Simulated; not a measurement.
# Band structure of LiCl

LiCl in the cubic space group Fm3̄m, with a = 5.148 Å. The bands below were computed with PBE (a plane-wave cutoff of 420 eV and 8 × 8 × 8 k-points). Dots are the computed points. Zero is the top of the valence band.

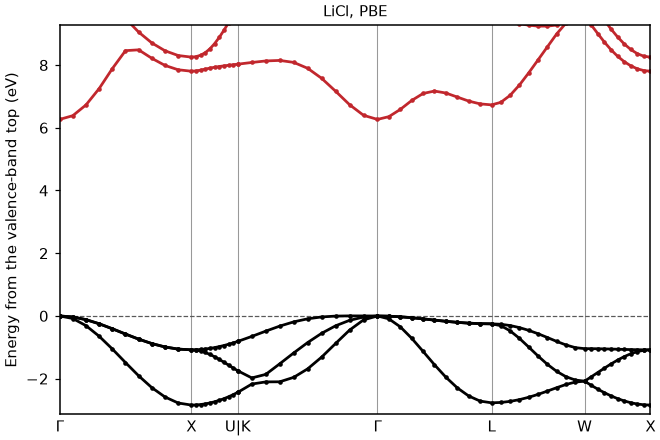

## Questions

1. Where on the path is the highest filled state?
2. Where does the lowest empty state lie?
3. Is the gap on this path direct, and how large is it?

## Answers

1. Between Γ and K (about 20 % of the way from Γ).
2. At Γ.
3. It is indirect, but only by 3 meV: 6.27 eV.

PBE as a rule gives too small a gap, so the measured one is probably larger.

Measured cost: 0.93 s on 1 × NVIDIA GB200 (shared by up to 2 runs) with 24 threads of Arm Neoverse V2, shared host (SCF and bands, PBE, LiCl, 2 atoms, k-mesh 8×8×8, cutoff 420 eV).
